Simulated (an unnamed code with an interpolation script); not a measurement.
# Density of states of Na₂WO₄: PBEsol and G₀W₀

Na₂WO₄ (space group Fd3̄m, No. 227), a = 9.130 Å. PBEsol levels and G₀W₀ quasiparticle levels, both computed with an electronic-structure code and interpolated to a dense mesh through Wannier functions; each level is drawn as a Gaussian (σ = 0.21 eV), and only the bands next to the gap are shown, the empty ones as far up as the interpolation can be trusted.

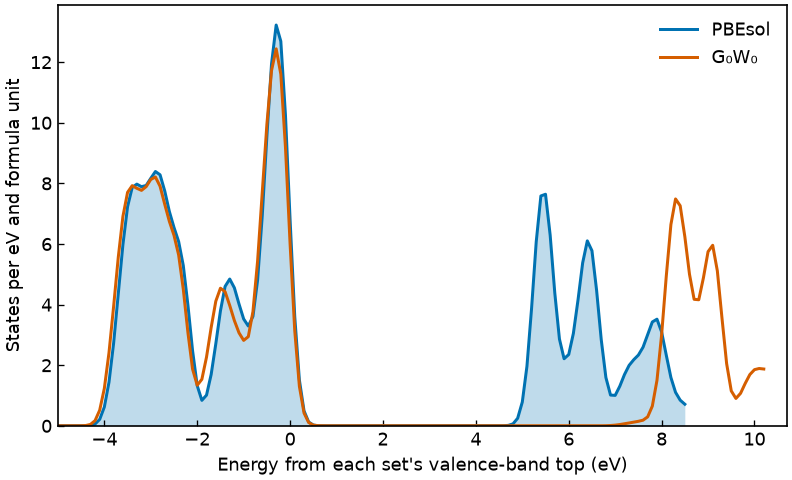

The quasiparticle correction widens the gap from 4.96 to 7.10 eV. The filled bands in the plot are 3.78 eV wide in PBEsol and 3.86 eV in G₀W₀. Spin–orbit coupling is left out; with W it would split and shift some states. With larger bases and denser meshes the G₀W₀ gap would still shift a little. It also depends on the PBEsol levels that it starts from.

Wall times in the study that this comes from, which may hold more runs than are used here (PBEsol, Na2WO4, 14 atoms, k-mesh 4×4×4, cutoff 420 eV), all on 1 × NVIDIA H100 80GB HBM3 (shared by up to 6 runs) with 2 threads of AMD EPYC 7R13 (Zen 3), shared host:

| run | empty bands | screening cutoff | frequencies | wall time |
| --- | --- | --- | --- | --- |
| SCF and Wannier overlaps | – | – | – | 49 s |
| G0W0 | 793 | 150 eV | contour deformation | 1.7 min |
